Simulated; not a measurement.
## Electronic structure of SmSb in real space

Input file:

```
crystal:
  lattice:
    - [0.0, 3.0700228647, 3.0700228647]
    - [3.0700228647, 0.0, 3.0700228647]
    - [3.0700228647, 3.0700228647, 0.0]
  atoms:
    - { symbol: Sm, position: [0.5, 0.5, 0.5], spin: 5.0 }
    - { symbol: Sb, position: [0.0, 0.0, 0.0] }
hamiltonian:
  xc: lda
  pseudopotentials: { kind: paw }
magnetization:
  spin_polarized: true
kpoints:
  mp_grid: { grid: [7, 7, 7] }
scf:
  occupations: { method: fermi_dirac, width: 0.05 }
output:
  forces: true
  stress: true
  eigenvalues: true
  write_density: true
  write_potential: true
  elf: true
  volumetric_format: npy
```

Run with:

```sh
dft run input.yaml --threads 2 --pin off --max-ram 5632MiB --backend cpu --events-out ev --progress --plain --runs-dir out
```

Below, planes, directions and counts refer to the conventional cell (a = 6.14 Å, b = 6.14 Å, c = 6.14 Å, α = 90.00°, β = 90.00°, γ = 90.00°).

Space group Fm-3m; computed pressure about 3 GPa in this cell; the SCF solution may not be the lowest one; no Hubbard U on the f states and no spin–orbit coupling; the program warned that an open shell was started evenly filled; spin-polarised.

Theory: Kohn-Sham DFT of a periodic cell, LDA, built-in PAW.

The density is the valence pseudo-density of a PAW calculation; it isn't the true density close to the nuclei.

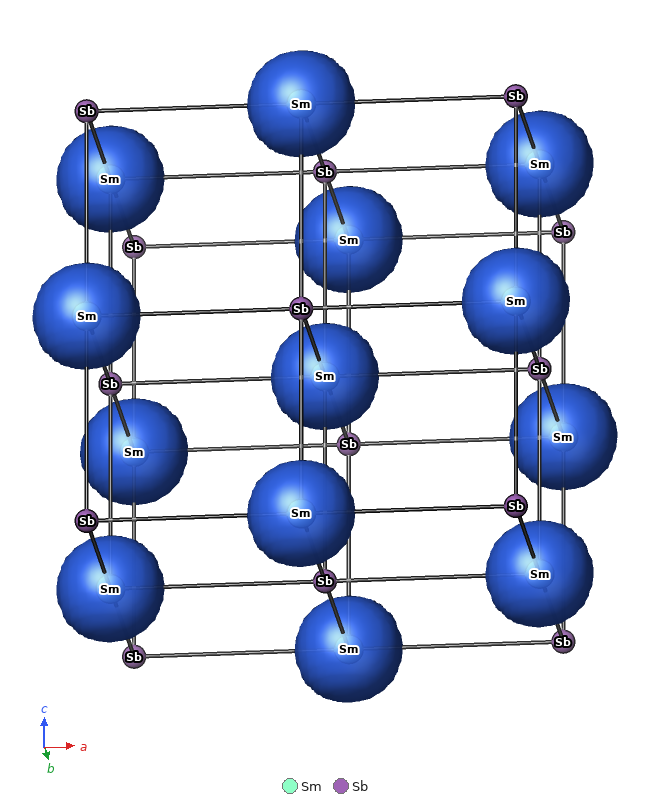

Figure 1. Isosurfaces of the magnetisation density (up minus down) at +0.5 (blue) and −0.5 e/Å³ (red), seen at an oblique angle. Sticks mark near contacts.

Question: Which atoms carry the moments, and with what signs?

Answer: The spin density sits on Sm: +5.4 μB (×4) in one cell of 8 atoms, with smaller moments on Sb (up to −0.10 μB): parallel moments, as they must be, since the calculation's own cell holds one magnetic site. The cell of the calculation (2 atoms) carries 5.4 μB of net spin moment. Only one sign reaches the isovalue.

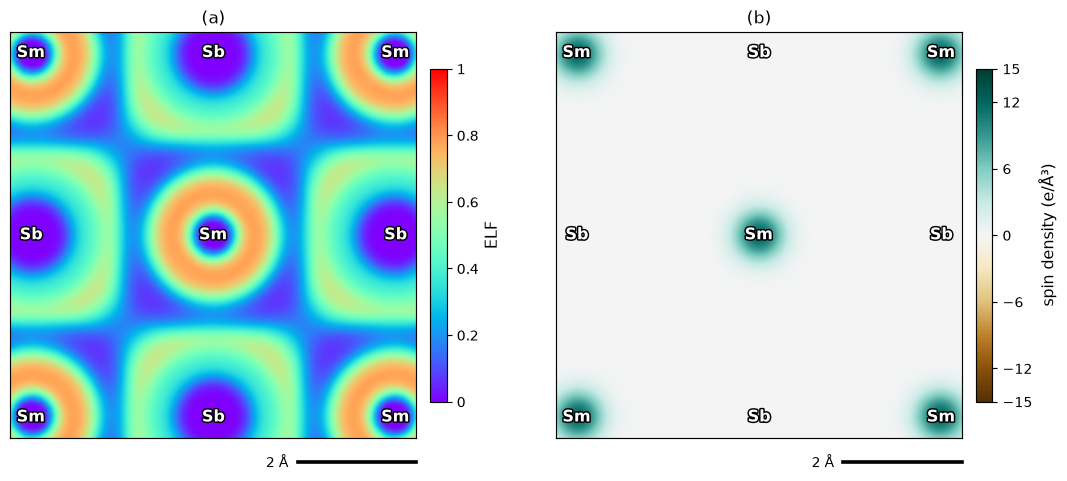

Figure 2. (a) electron localisation function; (b) spin density (up minus down) on the (010) plane of the conventional cell.

Question: Interpret the plot.

Answer:
- The plane passes through Sm and Sb nuclei.
- Sm–Sb (3.07 Å): the ELF peaks at about 0.55 in the valence shell of Sb, 1.3 Å from its nucleus, and drops to about 0.20 between the two atoms: no localised pair shows between them.
- The features right at Sm lie inside the PAW spheres, where the map follows smoothed inner orbitals and isn't to be read closely.

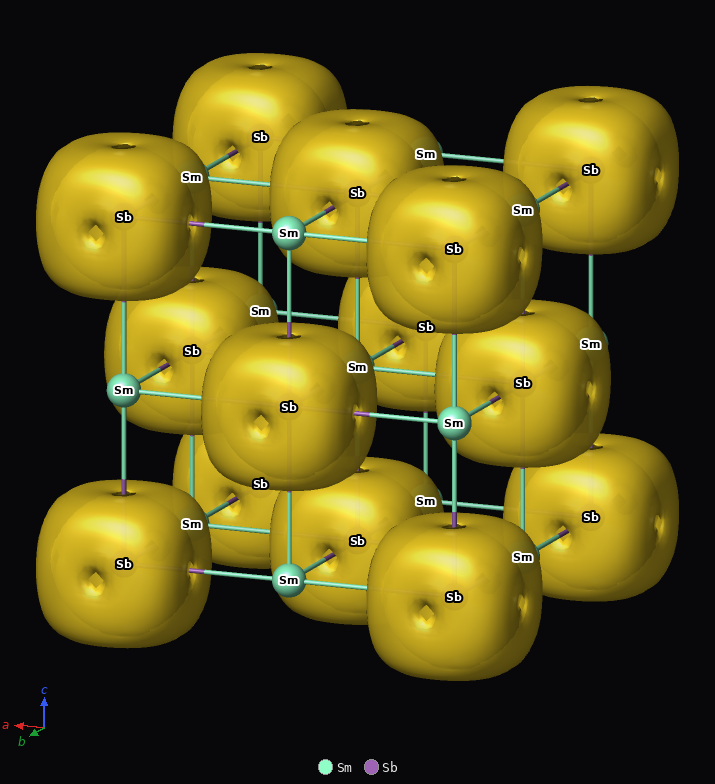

Figure 3. Isosurface of the electron localisation function at 0.55 (yellow), seen at an oblique angle. Core shells and regions of very low density are left out. Sticks mark near contacts.

Question: Identify the bonds, lone pairs and shells in this picture.

Answer: At this value the surface marks out four regions wrapped around Sb (the valence shell of each), counted in one cell of 8 atoms. Regions shared between cells count once.

The LDA single point behind this (2 atoms in its input) took 3.2 s on 2 threads of Intel Xeon 6975P-C (Granite Rapids), with a peak memory of 0.4 GiB. The host was shared with other jobs. The program was a development build.
